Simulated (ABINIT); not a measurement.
# How slowly RPA converges: RbPbCl3 (Pm-3m)

Aim: the RPA correlation energy of RbPbCl3 (Pm-3m) as bands and response cutoff rise.

Main program and level: ABINIT 10.8.3; LDA and many-body steps on it, plane waves.

## Step 1: Starting point

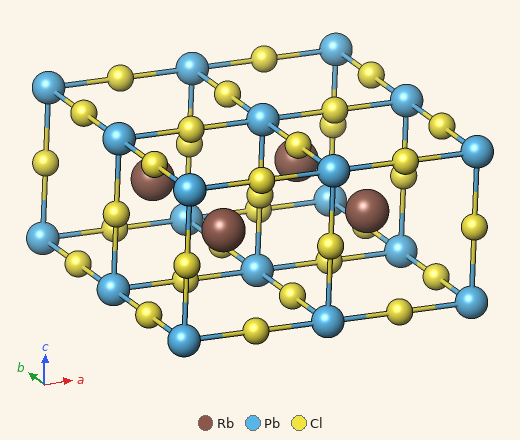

The cell as given, from a free direction (rubidium brown, lead blue, chlorine yellow). 2×2×1 cells are drawn. Some periodic images of atoms are drawn too.

The cell and positions are those that the Materials Project relaxed with its own functionals (PBE, PBE+U or r2SCAN), kept fixed. Spin-orbit coupling is left out unless a step names it.

## Step 2: Empty states on the mesh, 2×2×2 mesh, 639 bands

This step: ABINIT 10.8.3; DFT, LDA, plane waves, norm-conserving pseudopotentials.

The sums over transitions need many empty states on a uniform mesh; this step solves for them.

run.abi

```
acell 3*1.0 Angstrom
rprim 
  5.723076000000 0.000000000000 0.000000000000
  0.000000000000 5.723076000000 0.000000000000
  0.000000000000 0.000000000000 5.723076000000
ntypat 3
znucl 37 82 17
natom 5
typat 1 2 3 3 3
xred 
  0.500000000000 0.500000000000 0.500000000000
  -0.000000000000 -0.000000000000 -0.000000000000
  0.500000000000 -0.000000000000 -0.000000000000
  -0.000000000000 0.500000000000 -0.000000000000
  -0.000000000000 -0.000000000000 0.500000000000
pp_dirpath "pseudos"
pseudos "Rb.upf, Pb.upf, Cl.upf"
ecut 24
ngkpt 2 2 2
nshiftk 1
shiftk 0 0 0
kptopt 1
chksymbreak 0
iscf -2
irdden 1
istwfk *1
nband 639
nbdbuf 58
tolwfr 1e-09
nstep 60
prtvol 0
indata_prefix "in"
outdata_prefix "out"
tmpdata_prefix "tmp"
```

The run is started by

```console
OMP_NUM_THREADS=1 mpirun -n 4 abinit run.abi > log
```

Numbers of over 12 decimals in the logs are rounded to 6 here.

Log:

```text
.Version 10.8.3 of ABINIT. v10.8.2 released Aug 2026.

 Symmetries : space group Pm -3 m (#221); Bravais cP (primitive cubic)
[... echo of the input left out ...]
== DATASET  1 ==================================================================
-   mpi_nproc: 4, omp_nthreads: 1 (-1 if OMP is not activated)

--- !DatasetInfo
iteration_state: {dtset: 1, }
dimensions: {natom: 5, nkpt: 4, mband: 639, nsppol: 1, nspinor: 1, nspden: 1, mpw: 7123, }
cutoff_energies: {ecut:  24.0, pawecutdg:  -1.0, }
electrons: {nelect:   4.40000000E+01, charge:   0.00000000E+00, occopt:   1.00000000E+00, tsmear:   1.00000000E-02, }

 Real(R)+Recip(G) space primitive vectors, cartesian coordinates (Bohr,Bohr^-1):
 R(1)= 10.8150462  0.0000000  0.0000000  G(1)=  0.0924638  0.0000000  0.0000000
 R(2)=  0.0000000 10.8150462  0.0000000  G(2)=  0.0000000  0.0924638  0.0000000
 R(3)=  0.0000000  0.0000000 10.8150462  G(3)=  0.0000000  0.0000000  0.0924638
 Unit cell volume ucvol=  1.2649843E+03 bohr^3
 Angles (23,13,12)=  9.00000000E+01  9.00000000E+01  9.00000000E+01 degrees

 getcut: wavevector=  0.0000  0.0000  0.0000  ngfft=  48  48  48
         ecut(hartree)=     24.000   => boxcut(ratio)=   2.01253

--- Pseudopotential description ------------------------------------------------
- Rb Generated using ONCVPSP code by D. R. Hamann
- 37.00000   9.00000  180309                  znucl, zion, pspdat
12 -1012 2 -1 2226                            pspcod,pspxc,lmax,lloc,mmax
     nproj     2     2     2
  pspatm : epsatm=   34.43095479
         --- l  ekb(1:nproj) -->
             0    9.016699   -0.508289
             1    3.217695   -0.387021
             2    1.152608   -1.054299
 pspatm: atomic psp has been read  and splines computed

- Pb Generated using ONCVPSP code by D. R. Hamann
- 82.00000  14.00000  180309                  znucl, zion, pspdat
12 -1012 2 -1 1638                            pspcod,pspxc,lmax,lloc,mmax
     nproj     2     2     2
  pspatm : epsatm=   44.14136491
         --- l  ekb(1:nproj) -->
[...]
pspatm: atomic psp has been read  and splines computed

- Cl Generated using ONCVPSP code by D. R. Hamann
- 17.00000   7.00000  180309                  znucl, zion, pspdat
12 -1012 2 -1 1016                            pspcod,pspxc,lmax,lloc,mmax
     nproj     2     2     2
  pspatm : epsatm=    8.88507506
         --- l  ekb(1:nproj) -->
[...]
pspatm: atomic psp has been read  and splines computed

--------------------------------------------------------------------------------

================================================================================
 prteigrs : about to open file out_EIG
 Non-SCF case, kpt    1 (  0.00000  0.00000  0.00000), residuals and eigenvalues=
  4.24E-10  7.27E-11  8.45E-10  4.69E-11  6.53E-11  8.19E-10  3.48E-10  5.09E-11
  9.34E-10  2.95E-11  3.83E-11  9.65E-10  4.67E-11  1.90E-11  2.46E-10  6.90E-10
  6.16E-11  7.76E-10  9.48E-10  2.99E-11  5.32E-11  9.21E-10  2.95E-11  3.13E-11
[...]
3.73E-04  4.80E-04  6.13E-04  2.64E-04  1.54E-04  5.88E-04  7.89E-04
 -9.6883E-01 -5.9658E-01 -5.9658E-01 -5.9011E-01 -5.9011E-01 -5.9011E-01
 -5.2527E-01 -4.9835E-01 -4.9835E-01 -3.8221E-01 -3.8221E-01 -3.8221E-01
 -2.3659E-01 -1.4448E-01 -1.4448E-01 -1.4448E-01 -6.9953E-02 -6.9953E-02
[...]
4.4591E+00  4.4592E+00  4.4660E+00  4.4661E+00  4.4662E+00  4.4665E+00
  4.4676E+00  4.4715E+00  4.4722E+00  4.4891E+00  4.4932E+00  4.5201E+00
[...]
prteigrs : prtvol=0 or 1, do not print more k-points.

--- !ResultsGS
iteration_state: {dtset: 1, }
comment   : Summary of ground state results
lattice_vectors:
- [ 10.8150462,   0.0000000,   0.0000000, ]
- [  0.0000000,  10.8150462,   0.0000000, ]
- [  0.0000000,   0.0000000,  10.8150462, ]
lattice_lengths: [  10.81505,   10.81505,   10.81505, ]
lattice_angles: [ 90.000,  90.000,  90.000, ] # degrees, (23, 13, 12)
lattice_volume:   1.2649843E+03
convergence: {deltae:  0.000E+00, res2:  0.000E+00, residm:  9.988E-10, diffor:  0.000E+00, }
etotal    :  -1.46816702E+02
entropy   :   0.00000000E+00
fermie    :   6.44628517E-03
cartesian_stress_tensor: null
pressure_GPa: null
xred      :
- [  5.0000E-01,   5.0000E-01,   5.0000E-01, Rb]
- [ -0.0000E+00,  -0.0000E+00,  -0.0000E+00, Pb]
- [  5.0000E-01,   0.0000E+00,   0.0000E+00, Cl]
- [  0.0000E+00,   5.0000E-01,   0.0000E+00, Cl]
- [  0.0000E+00,   0.0000E+00,   5.0000E-01, Cl]
cartesian_forces: null
force_length_stats: {min: null, max: null, mean: null, }

 Integrated electronic density in atomic spheres:
 ------------------------------------------------
 Atom  Sphere_radius  Integrated_density
[...]
================================================================================

 ----iterations are completed or convergence reached----

 Mean square residual over all n,k,spin=   27.377E-11; max=  99.880E-11
 reduced coordinates (array xred) for    5 atoms
[...]
0.000000000000      0.500000000000      0.000000000000
       0.000000000000      0.000000000000      0.500000000000

 cartesian coordinates (angstrom) at end:
    1      2.861538     2.861538     2.861538
    2     -0.000000    -0.000000    -0.000000
    3      2.861538     0.000000     0.000000
    4      0.000000     2.861538     0.000000
    5      0.000000     0.000000     2.861538
 length scales=  1.889726125908  1.889726125908  1.889726125908 bohr
              =  1.000000000000  1.000000000000  1.000000000000 angstroms
 prteigrs : about to open file out_EIG
 Eigenvalues (hartree) for nkpt=   4  k points:
 kpt#   1, nband=639, wtk=  0.12500, kpt=  0.0000  0.0000  0.0000 (reduced coord)
[...]
4.34112    4.36025    4.41296    4.41297    4.41301    4.43997    4.44000    4.44010
   4.45910    4.45923    4.46597    4.46605    4.46625    4.46647    4.46759    4.47148
   4.47218    4.48908    4.49320    4.52012    4.52053    4.52235    4.52912
 prteigrs : prtvol=0 or 1, do not print more k-points.

== END DATASET(S) ==============================================================
================================================================================

 -outvars: echo values of variables after computation  --------
            nband         639
             nkpt           4
          spgroup         221
 [... the other variables as echoed above ...]

 Calculation completed.
```

Elapsed: 8.2 min, on 4 MPI ranks of Arm Neoverse V2, shared host; peak memory 0.73 GiB.

This step gave:

```
gap                                                           : 2.013 eV
k of the valence top                                          : 0.5, 0.5, 0.5
k of the conduction bottom                                    : 0.5, 0.5, 0.5
least direct gap                                              : 2.013 eV
k points computed                                             : 4
lowest point of the top converged band, above the valence top : 114.0897 eV
```

On this mesh the gap is 2.013 eV.

The density comes from a self-consistent run that is not shown.

## Step 3: RPA energy: 2×2×2 mesh, 113 bands, screening to 43.5 eV

The RPA dielectric matrix is built and inverted for each q.

This step: RPA screening on LDA, plane waves, norm-conserving pseudopotentials.

run.abi: that of step 2 with these lines changed.

```diff
@@ -23,10 +23,15 @@
 chksymbreak 0
-iscf -2
-irdden 1
 istwfk *1
-nband 639
-nbdbuf 58
-tolwfr 1e-09
-nstep 60
-prtvol 0
+occopt 1
+irdwfk 1
+optdriver 3
+nband 113
+ecuteps 1.6
+inclvkb 2
+awtr 1
+symchi 1
+gwcalctyp 1
+nfreqre 0
+nfreqim 8
+gwrpacorr 1
 indata_prefix "in"
```

Log:

```text
.Version 10.8.3 of ABINIT. v10.8.2 released Aug 2026.

 Symmetries : space group Pm -3 m (#221); Bravais cP (primitive cubic)
[... echo of the input left out ...]
== DATASET  1 ==================================================================
-   mpi_nproc: 4, omp_nthreads: 1 (-1 if OMP is not activated)

--- !DatasetInfo
iteration_state: {dtset: 1, }
dimensions: {natom: 5, nkpt: 4, mband: 113, nsppol: 1, nspinor: 1, nspden: 1, mpw: 7123, }
cutoff_energies: {ecut:  24.0, pawecutdg:  -1.0, }
electrons: {nelect:   4.40000000E+01, charge:   0.00000000E+00, occopt:   1.00000000E+00, tsmear:   1.00000000E-02, }

 SCREENING: Calculation of the susceptibility and dielectric matrices

 Based on a program developped by R.W. Godby, V. Olevano, G. Onida, and L. Reining.
 Incorporated in ABINIT by V. Olevano, G.-M. Rignanese, and M. Torrent.
.Using double precision arithmetic ; gwpc =  8

[... cell and pseudopotentials left out ...]
--------------------------------------------------------------------------------

 ==== K-mesh for the wavefunctions ====
 Number of points in the irreducible wedge :     4
[... list of points left out ...]
 Together with 48 symmetry operations and time-reversal symmetry
 yields     8 points in the full Brillouin Zone.

 ==== Q-mesh for the screening function ====
 Number of points in the irreducible wedge :     4
[... list of points left out ...]
 Together with 48 symmetry operations and time-reversal symmetry
 yields     8 points in the full Brillouin Zone.

 setmesh: FFT mesh size selected  =    30x   30x   30
          total number of points  =        27000

 vcoul_init : cutoff-mode = AUXILIARY_FUNCTION
 q-points for optical limit:   1
     1)      0.000010    0.000020    0.000030

- screening: taking advantage of time-reversal symmetry
- Maximum band index for partially occupied states nbvw = 22
- Remaining bands to be divided among processors   nbcw = 91
- Number of bands treated by each node ~22

 Number of electrons calculated from density =   44.0000; Expected =   44.0000
 average of density, n =  0.034783
 r_s =    1.9004
 omega_plasma =   17.9903 [eV]

 calculating chi0 at frequencies [eV] :
  1    0.000000E+00    0.000000E+00
  2    0.000000E+00    1.343289E+03
  3    0.000000E+00    2.404413E+02
[...]
8    0.000000E+00    3.079585E+00
  9    0.000000E+00    5.512287E-01

--------------------------------------------------------------------------------
  q-point number  1        q = ( 0.000000, 0.000000, 0.000000) [r.l.u.]
--------------------------------------------------------------------------------
[... chi0 elements left out ...]
  [... further frequencies ...]

 For q-point:  0.000010 0.000020 0.000030
  dielectric constant =   6.8394
  dielectric constant without local fields =   7.6486

  Average fulfillment of the sum rule on Im[epsilon] for q-point    1 :     62.62  [%]
[... wings left out ...]
  q-point number  2        q = ( 0.500000, 0.000000, 0.000000) [r.l.u.]
--------------------------------------------------------------------------------
[... chi0 elements left out ...]
  [... further frequencies ...]

  Average fulfillment of the sum rule on Im[epsilon] for q-point    2 :     70.87  [%]

 [... 2 further q-points ...]
```

Wall time 19 s (4 MPI ranks); peak memory 0.87 GiB.

This step gave:

| Quantity | Value |
| --- | --- |
| ε∞ with local fields, on this mesh, along the program's q direction | 6.839 |
| the same without local fields | 7.649 |
| plasma frequency | 17.99 eV |
| plane waves in the screening matrix | 123 |
| RPA correlation energy | -23.14 eV |

Local fields lower ε∞ by 11 %. On a Γ-centred mesh this coarse the value itself is usually too large, while a short band sum pulls it down.

## Step 4: RPA energy: 2×2×2 mesh, 219 bands, screening to 70.7 eV

run.abi: that of step 3 with these lines changed.

```diff
@@ -27,4 +27,4 @@
 optdriver 3
-nband 113
-ecuteps 1.6
+nband 219
+ecuteps 2.6
 inclvkb 2
```

Log:

```text
.Version 10.8.3 of ABINIT. v10.8.2 released Aug 2026.

 Symmetries : space group Pm -3 m (#221); Bravais cP (primitive cubic)
[... echo of the input left out ...]
== DATASET  1 ==================================================================
-   mpi_nproc: 4, omp_nthreads: 1 (-1 if OMP is not activated)

--- !DatasetInfo
iteration_state: {dtset: 1, }
dimensions: {natom: 5, nkpt: 4, mband: 219, nsppol: 1, nspinor: 1, nspden: 1, mpw: 7123, }
cutoff_energies: {ecut:  24.0, pawecutdg:  -1.0, }
electrons: {nelect:   4.40000000E+01, charge:   0.00000000E+00, occopt:   1.00000000E+00, tsmear:   1.00000000E-02, }

 SCREENING: Calculation of the susceptibility and dielectric matrices

 Based on a program developped by R.W. Godby, V. Olevano, G. Onida, and L. Reining.
 Incorporated in ABINIT by V. Olevano, G.-M. Rignanese, and M. Torrent.
.Using double precision arithmetic ; gwpc =  8

[... cell and pseudopotentials left out ...]
--------------------------------------------------------------------------------

 ==== K-mesh for the wavefunctions ====
 Number of points in the irreducible wedge :     4
[...]
- Number of bands treated by each node ~49

 Number of electrons calculated from density =   44.0000; Expected =   44.0000
 average of density, n =  0.034783
 r_s =    1.9004
 omega_plasma =   17.9903 [eV]

 calculating chi0 at frequencies [eV] :
  1    0.000000E+00    0.000000E+00
  2    0.000000E+00    1.343289E+03
  3    0.000000E+00    2.404413E+02
[...]
8    0.000000E+00    3.079585E+00
  9    0.000000E+00    5.512287E-01

--------------------------------------------------------------------------------
  q-point number  1        q = ( 0.000000, 0.000000, 0.000000) [r.l.u.]
--------------------------------------------------------------------------------
[... chi0 elements left out ...]
  [... further frequencies ...]

 For q-point:  0.000010 0.000020 0.000030
  dielectric constant =   6.7351
  dielectric constant without local fields =   7.6640

  Average fulfillment of the sum rule on Im[epsilon] for q-point    1 :     81.08  [%]
[... wings left out ...]
  q-point number  2        q = ( 0.500000, 0.000000, 0.000000) [r.l.u.]
--------------------------------------------------------------------------------
[... chi0 elements left out ...]
  [... further frequencies ...]

  Average fulfillment of the sum rule on Im[epsilon] for q-point    2 :     87.95  [%]

 [... 2 further q-points ...]
```

Wall time 48 s (4 MPI ranks); peak memory 1.2 GiB.

This step gave:

| Item | Value |
| --- | --- |
| ε∞ with local fields, on this mesh, along the program's q direction | 6.735 |
| the same without local fields | 7.664 |
| plasma frequency | 17.99 eV |
| plane waves in the screening matrix | 251 |
| RPA correlation energy | -36.21 eV |

(Part 1 of 2 ends here.)

[Paths, hosts, dates, memory and timing lines, banners, echoed tables and standing remarks are left out of the program output.]

[Logs are printed without paths, hosts, clocks, repeated set-up lines and the standing remarks that a program may print on its own settings, such as how far it seeks lower states.]

[Runs of the session that timed out or met a known fault of the program may be left out.]

[Hosts, paths, dates, database ids (printed as entryN), source tags and the programs' standing remarks are cut or masked in the printed files.]

[G0W0 gaps are taken among the corrected bands and points alone; a level outside them can change the order at an edge.]

[Where the unnamed code stands beside ABINIT at settings called matched, ABINIT's density can come from a denser mesh and the files from another edition; pairs whose starting gaps differed by over 0.03 eV were left out, so agreement reads better than it is.]
